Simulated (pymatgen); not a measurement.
# Reading strain from powder lines: TiB

TiB, orthorhombic, space group Pnma (No. 62); a = 6.120 Å, b = 3.060 Å and c = 4.560 Å. Kinematic patterns for Cu Kα radiation (1.5418 Å), computed for this cell and for copies with all axes scaled by −1.0 % and +0.5 %.

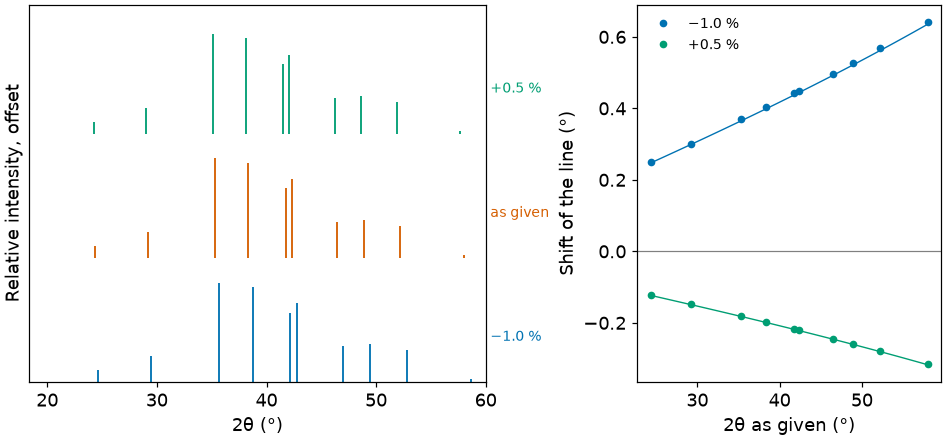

When every axis shrinks by 1.0 %, (101) at 24.34° moves by 0.25° and (311) at 57.98° by 0.64°. Differentiating Bragg's law gives Δ(2θ) = −2 tan θ · Δd/d (the curves on the right), so the same strain shifts lines at high angles most. That's why lattice constants are best taken from them.

Run times and hardware (pymatgen, X-ray powder pattern, TiB): 3 runs, 1.2 s each, on 1 thread of Arm Neoverse V2, shared host.
